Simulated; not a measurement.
**CHB (singlet): one geometry, many settings at distance C2–H3 = 1.324 Å**

What do other methods and options give for CHB (singlet) at this geometry, and how long do they take?

Method: the settings change from run to run; program: unnamed code, Gaussian basis.

17 further runs of the same task are left out: 7 that didn't finish, 10 set aside as unsound or not needed.

## Step 1: What is computed

The geometry derives from a PBE0/def2-TZVP stationary point (not a proven minimum). One bond is set to the value named and the two fragments are kept rigid.

3 atoms, charge 0, spin multiplicity 1.

Atoms are counted from 1 here; the program's logs count them from 0.

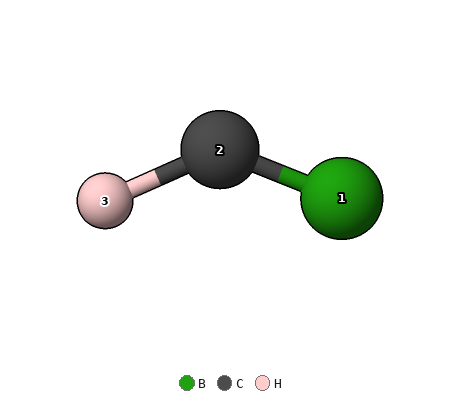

The structure; boron green, carbon dark grey, hydrogen pink; atoms are numbered from 1 in the order of the file.

## Step 2: FCI states/STO-3G

in.yaml reads:

```yaml
crystal:
  periodic: [false, false, false]
  atoms:
    - {symbol: B, position_ang: [0.000000, 0.078238, 0.791687]}
    - {symbol: C, position_ang: [0.000000, -0.127139, -0.575932]}
    - {symbol: H, position_ang: [0.000000, 0.675835, -1.628647]}
basis:
  gaussian: {orbitals: STO-3G}
correlation: {active_space: {window: {electrons: 12, orbitals: 11}, states: [{multiplicity: 1, weights: [1, 1, 1, 1, 1]}], fixed_orbitals: true}}
```

Started as:

```sh
$ dft run in.yaml --threads 1 --pin off --events-out ev --progress --plain --max-ram 2393MiB
```

Standard output:

```text
Functional definition: HF
  name "HF"
  cite "Fock, Z. Phys. 61, 126 (1930) doi:10.1007/BF01340294"
  parent pbe
  exchange = exact_x
  correlation = 0
167 factors; integrals over basis functions are off by at most 4.3e-8 eV
mean field evaluation 1: about -1685.3175 eV, gradient 1.4e1 eV
mean field evaluation 2: about -1685.3244 eV, gradient 1.3e1 eV
mean field evaluation 4: about -1686.2268 eV, gradient 2.1e0 eV
mean field evaluation 8: about -1686.3044 eV, gradient 1.6e-1 eV
mean field evaluation 16: about -1685.7891 eV, gradient 1.8e0 eV
mean field evaluation 32: about -1686.2017 eV, gradient 1.6e0 eV
mean field -1686.30516212 eV, -61.9705716892 hartree, gradient 3.6e-6 eV, S^2 0.000000; 6 other end points of the search recorded, 0 dependent functions left out
reference -1686.30516212 eV, -61.9705716892 hartree; 6, 6 occupied and 5, 5 virtual orbitals, 167 factors
state -1692.25741728 eV, -62.1893130319 hartree
state -1691.73757535 eV, -62.1702091932 hartree
state -1690.30817712 eV, -62.1176797771 hartree
state -1688.88658434 eV, -62.0654372061 hartree
state -1688.66868181 eV, -62.0574294358 hartree
Total energy: -1690.37168718 eV, -62.1200137288 hartree
```

It took 2.3 s on 1 thread of Intel Xeon 6975P-C, shared host.

## Step 3: NEVPT2(4,7)/STO-3G

in.yaml: that of step 2 with these lines changed.

```diff
@@ -8,2 +8,2 @@
   gaussian: {orbitals: STO-3G}
-correlation: {active_space: {window: {electrons: 12, orbitals: 11}, states: [{multiplicity: 1, weights: [1, 1, 1, 1, 1]}], fixed_orbitals: true}}
+correlation: {method: sc_nevpt2, electrons: all, active_space: {window: {electrons: 4, orbitals: 7}}}
```

The command is unchanged.

Standard output:

```text
Functional definition: HF
  name "HF"
  cite "Fock, Z. Phys. 61, 126 (1930) doi:10.1007/BF01340294"
  parent pbe
  exchange = exact_x
  correlation = 0
140 factors; integrals over basis functions are off by at most 8.4e-5 eV
mean field evaluation 1: about -1685.3175 eV, gradient 1.4e1 eV
mean field evaluation 2: about -1685.3243 eV, gradient 1.3e1 eV
mean field evaluation 4: about -1686.2267 eV, gradient 2.1e0 eV
mean field evaluation 8: about -1686.3044 eV, gradient 1.6e-1 eV
mean field evaluation 16: about -1685.7890 eV, gradient 1.8e0 eV
mean field evaluation 32: about -1686.2017 eV, gradient 1.6e0 eV
mean field -1686.30509381 eV, -61.9705691787 hartree, gradient 3.6e-6 eV, S^2 0.000000; 6 other end points of the search recorded, 0 dependent functions left out; unrestricted orbitals would lower it
reference -1686.30509381 eV, -61.9705691787 hartree; 6, 6 occupied and 5, 5 virtual orbitals, 140 factors
state -1690.43332764 eV, -62.1222789740 hartree
state -1690.43332764 eV, -62.1222789740 hartree; corrected -1691.53692722 eV, -62.1628355104 hartree
Total energy: -1691.53692722 eV, -62.1628355104 hartree
```

Wall time 0.18 s (1 thread of Intel Xeon 6975P-C, shared host).

From the report: 221 determinants; active occupations 1.85, 1.51, 0.49, 0.15, 0.01, 0.00, 0.00.

## Step 4: NEVPT4(SD)(4,5)/cc-pVDZ

in.yaml reads:

```yaml
crystal:
  periodic: [false, false, false]
  atoms:
    - {symbol: B, position_ang: [0.000000, 0.078238, 0.791687]}
    - {symbol: C, position_ang: [0.000000, -0.127139, -0.575932]}
    - {symbol: H, position_ang: [0.000000, 0.675835, -1.628647]}
basis:
  gaussian: {orbitals: cc-pVDZ, fitting: {mean_field: def2-universal-jkfit}}
correlation: {method: fic_nevpt4_sd, electrons: outside_noble_gas, active_space: {window: {electrons: 4, orbitals: 5}}}
accuracy: high
```

Same command.

Standard output:

```text
Functional definition: HF
  name "HF"
  cite "Fock, Z. Phys. 61, 126 (1930) doi:10.1007/BF01340294"
  parent pbe
  exchange = exact_x
  correlation = 0
168 factors; integrals over basis functions are off by at most 3.8e-1 eV
mean field evaluation 1: about -1707.5503 eV, gradient 2.2e1 eV
mean field evaluation 2: about -1708.0759 eV, gradient 2.3e1 eV
mean field evaluation 4: about -1709.7454 eV, gradient 1.9e0 eV
mean field evaluation 8: about -1709.8793 eV, gradient 1.5e-1 eV
mean field evaluation 16: about -1709.8987 eV, gradient 4.6e-4 eV
mean field evaluation 32: about -1709.7425 eV, gradient 1.5e0 eV
mean field evaluation 64: about -1709.8799 eV, gradient 3.0e-8 eV
mean field -1709.89866281 eV, -62.8376168475 hartree, gradient 2.9e-8 eV, S^2 0.000000; 10 other end points of the search recorded, 0 dependent functions left out; unrestricted orbitals would lower it
reference -1709.87992113 eV, -62.8369281033 hartree; 6, 6 occupied and 27, 27 virtual orbitals, 168 factors
state -1712.95230055 eV, -62.9498359643 hartree
state -1712.95230055 eV, -62.9498359643 hartree; corrected -1717.20152226 eV, -63.1059919820 hartree
Total energy: -1717.20152226 eV, -63.1059919820 hartree
```

It took 0.81 s on 1 thread of Intel Xeon 6975P-C, shared host.

From the report: 52 determinants; active occupations 1.89, 1.54, 0.46, 0.11, 0.01.

## Step 5: CASCI(4,5)/def2-SVP

in.yaml reads:

```yaml
crystal:
  periodic: [false, false, false]
  atoms:
    - {symbol: B, position_ang: [0.000000, 0.078238, 0.791687]}
    - {symbol: C, position_ang: [0.000000, -0.127139, -0.575932]}
    - {symbol: H, position_ang: [0.000000, 0.675835, -1.628647]}
basis:
  gaussian: {orbitals: def2-SVP}
correlation: {active_space: {window: {electrons: 4, orbitals: 5}, fixed_orbitals: true}}
```

The command is unchanged.

Standard output:

```text
Functional definition: HF
  name "HF"
  cite "Fock, Z. Phys. 61, 126 (1930) doi:10.1007/BF01340294"
  parent pbe
  exchange = exact_x
  correlation = 0
343 factors; integrals over basis functions are off by at most 1.2e-3 eV
mean field evaluation 1: about -1705.7176 eV, gradient 2.4e1 eV
mean field evaluation 2: about -1705.7199 eV, gradient 2.4e1 eV
mean field evaluation 4: about -1707.9784 eV, gradient 3.0e0 eV
mean field evaluation 8: about -1708.2337 eV, gradient 5.2e-1 eV
mean field evaluation 16: about -1708.2533 eV, gradient 9.5e-1 eV
mean field evaluation 32: about -1707.9755 eV, gradient 7.5e0 eV
mean field evaluation 64: about -1708.2636 eV, gradient 1.1e-1 eV
mean field evaluation 96: about -1707.8406 eV, gradient 5.4e0 eV
mean field -1708.26417212 eV, -62.7775504225 hartree, gradient 1.3e-6 eV, S^2 0.000000; 10 other end points of the search recorded, 0 dependent functions left out
reference -1708.26417212 eV, -62.7775504225 hartree; 6, 6 occupied and 27, 27 virtual orbitals, 343 factors
state -1710.14036908 eV, -62.8464993889 hartree
Total energy: -1710.14036908 eV, -62.8464993889 hartree
```

Run time: 0.27 s. Hardware: 1 thread of Intel Xeon 6975P-C, shared host.

From the report: 100 determinants; active occupations 1.92, 1.58, 0.42, 0.07, 0.01.

## Step 6: NEVPT4(SD)(2,7)/cc-pVDZ

in.yaml: that of step 5 with these lines changed.

```diff
@@ -7,3 +7,3 @@
 basis:
-  gaussian: {orbitals: def2-SVP}
-correlation: {active_space: {window: {electrons: 4, orbitals: 5}, fixed_orbitals: true}}
+  gaussian: {orbitals: cc-pVDZ}
+correlation: {method: fic_nevpt4_sd, electrons: valence, active_space: {window: {electrons: 2, orbitals: 7}}}
```

The command is unchanged.

Standard output:

```text
Functional definition: HF
  name "HF"
  cite "Fock, Z. Phys. 61, 126 (1930) doi:10.1007/BF01340294"
  parent pbe
  exchange = exact_x
  correlation = 0
310 factors; integrals over basis functions are off by at most 1.4e-3 eV
mean field evaluation 1: about -1707.5483 eV, gradient 2.2e1 eV
mean field evaluation 2: about -1707.5503 eV, gradient 2.2e1 eV
mean field evaluation 4: about -1709.6139 eV, gradient 3.0e0 eV
mean field evaluation 8: about -1709.8709 eV, gradient 4.2e-1 eV
mean field evaluation 16: about -1709.8854 eV, gradient 9.2e-1 eV
mean field evaluation 32: about -1709.8800 eV, gradient 2.6e-2 eV
mean field evaluation 64: about -1709.9004 eV, gradient 5.5e-2 eV
mean field -1709.89871762 eV, -62.8376188615 hartree, gradient 6.3e-6 eV, S^2 0.000000; 10 other end points of the search recorded, 0 dependent functions left out; unrestricted orbitals would lower it
reference -1709.87999710 eV, -62.8369308950 hartree; 6, 6 occupied and 27, 27 virtual orbitals, 310 factors
state -1711.87291921 eV, -62.9101694320 hartree
state -1711.87291921 eV, -62.9101694320 hartree; corrected -1716.97906838 eV, -63.0978169528 hartree
state -1711.87117707 eV, -62.9101054094 hartree
state -1711.87117707 eV, -62.9101054094 hartree; corrected -1716.97568368 eV, -63.0976925672 hartree
state -1711.87291921 eV, -62.9101694320 hartree; corrected -1716.97906838 eV, -63.0978169528 hartree
state -1711.87159377 eV, -62.9101207228 hartree
state -1711.87159377 eV, -62.9101207228 hartree; corrected -1716.97179659 eV, -63.0975497192 hartree
state -1711.87291921 eV, -62.9101694320 hartree; corrected -1716.97906838 eV, -63.0978169528 hartree
1 active orbitals were swapped for others, from the solution at -1711.87115727 eV, -62.9101046818 hartree to that at -1711.87289771 eV, -62.9101686419 hartree; typed "places" are swapped only where nearly empty or full, and so, without "given_window_search", are "orbital_numbers", "shells" and a window whose orbitals a file names under [Active]
Total energy: -1716.97906838 eV, -63.0978169528 hartree
```

Run time: 3.3 s. Hardware: 1 thread of Intel Xeon 6975P-C, shared host.

From the report: 37 determinants; active occupations 1.50, 0.49, 0.01, 0.00, 0.00, 0.00, 0.00.

## Step 7: BCCD on RHF/cc-pVTZ

in.yaml: that of step 6 with these lines changed.

```diff
@@ -7,3 +7,4 @@
 basis:
-  gaussian: {orbitals: cc-pVDZ}
-correlation: {method: fic_nevpt4_sd, electrons: valence, active_space: {window: {electrons: 2, orbitals: 7}}}
+  gaussian: {orbitals: cc-pVTZ}
+magnetization: {spin_polarized: false}
+correlation: {method: bccd, electrons: valence}
```

Same command.

Standard output:

```text
Functional definition: HF
  name "HF"
  cite "Fock, Z. Phys. 61, 126 (1930) doi:10.1007/BF01340294"
  parent pbe
  exchange = exact_x
  correlation = 0
429 factors; integrals over basis functions are off by at most 1.1e-3 eV
mean field evaluation 1: about -1707.5469 eV, gradient 2.5e1 eV
mean field evaluation 2: about -1707.5484 eV, gradient 2.5e1 eV
mean field evaluation 4: about -1709.9185 eV, gradient 3.2e0 eV
mean field evaluation 8: about -1710.2019 eV, gradient 6.2e-1 eV
mean field evaluation 16: about -1710.2243 eV, gradient 2.4e-6 eV
mean field evaluation 32: about -1707.5493 eV, gradient 2.5e1 eV
mean field evaluation 64: about -1708.0263 eV, gradient 2.1e1 eV
mean field evaluation 96: about -1710.2393 eV, gradient 5.0e-1 eV
mean field evaluation 128: about -1710.2243 eV, gradient 1.2e-1 eV
mean field evaluation 160: about -1709.6432 eV, gradient 2.0e0 eV
mean field evaluation 192: about -1710.0869 eV, gradient 9.6e-3 eV
mean field evaluation 224: about -1710.2243 eV, gradient 8.2e-2 eV
mean field evaluation 256: about -1708.0647 eV, gradient 8.5e-4 eV
mean field -1710.25149214 eV, -62.8505830861 hartree, gradient 4.3e-6 eV, S^2 0.000000; 12 other end points of the search recorded, 0 dependent functions left out; unrestricted orbitals would lower it
mean field evaluation 288: about -1710.2243 eV, gradient 5.3e-3 eV
mean field evaluation 320: about -1710.2243 eV, gradient 3.6e-2 eV
mean field evaluation 352: about -1712.1137 eV, gradient 3.3e0 eV
mean field evaluation 384: about -1712.1738 eV, gradient 3.3e0 eV
mean field evaluation 416: about -1712.5243 eV, gradient 4.0e-2 eV
mean field evaluation 448: about -1712.5257 eV, gradient 3.4e-2 eV
mean field evaluation 480: about -1712.5259 eV, gradient 6.7e-2 eV
mean field evaluation 512: about -1709.4501 eV, gradient 6.4e0 eV
determinant -1710.25149214 eV, -62.8505830861 hartree, with singles and doubles -1717.81829169 eV, -63.1286578407 hartree
determinant -1710.22434335 eV, -62.8495853863 hartree, with singles and doubles -1717.99799381 eV, -63.1352617717 hartree
determinant -1710.08691060 eV, -62.8445348260 hartree, with singles and doubles -1716.52486945 eV, -63.0811254500 hartree
determinant -1708.06470734 eV, -62.7702202271 hartree, with singles and doubles -1716.73037612 eV, -63.0886776806 hartree
determinant -1710.25149214 eV, -62.8505830861 hartree, with singles and doubles -1717.88212947 eV, -63.1310038358 hartree
determinant -1710.22434335 eV, -62.8495853863 hartree, with singles and doubles -1717.87772845 eV, -63.1308421010 hartree
mean field evaluation 544: about -1710.2243 eV, gradient 2.4e-6 eV
unrestricted determinant -1712.52587729 eV, -62.9341651986 hartree, S^2 1.2923
2 core orbitals not correlated: weight in the atoms' cores, before any rotation towards them, 1.000 or more for the frozen orbitals, at most 0.000 for the correlated occupied ones
reference -1710.22434335 eV, -62.8495853863 hartree; 4, 4 occupied and 68, 68 virtual orbitals, 429 factors
second order -6.59822214 eV of doubles, -0.00000000 eV of singles
cycle   1  -7.31843761 eV  change    3.3e-1 eV  update   1.4e-1
cycle   2  -7.56599126 eV  change   -2.5e-1 eV  update   7.2e-2
cycle   3  -7.60227608 eV  change   -3.6e-2 eV  update   2.1e-2
cycle   4  -7.57838709 eV  change    2.4e-2 eV  update   8.5e-3
cycle   5  -7.58208422 eV  change   -3.7e-3 eV  update   5.3e-3
cycle   6  -7.58588656 eV  change   -3.8e-3 eV  update   3.2e-3
cycle   7  -7.58841111 eV  change   -2.5e-3 eV  update   1.9e-3
cycle   8  -7.58912691 eV  change   -7.2e-4 eV  update   8.7e-4
cycle   9  -7.59056728 eV  change   -1.4e-3 eV  update   4.2e-4
cycle  10  -7.59119269 eV  change   -6.3e-4 eV  update   1.9e-4
cycle  11  -7.59145085 eV  change   -2.6e-4 eV  update   7.8e-5
cycle  12  -7.59150654 eV  change   -5.6e-5 eV  update   3.5e-5
cycle  13  -7.59153401 eV  change   -2.7e-5 eV  update   1.6e-5
cycle  14  -7.59153236 eV  change    1.6e-6 eV  update   7.6e-6
cycle  15  -7.59153527 eV  change   -2.9e-6 eV  update   3.4e-6
WARN: the results are in doubt because among natural orbitals full CI differs from the method by -0.125 eV
Total energy: -1717.81587861 eV, -63.1285691616 hartree
In doubt: among natural orbitals full CI differs from the method by -0.125 eV
```

It took 5.5 s on 1 thread of Intel Xeon 6975P-C, shared host.

From the report: correlation -7.5915 eV; largest double amplitude 0.29. Mind the lines of doubt at the end of the log.

(Part 1 of 2 ends here.)
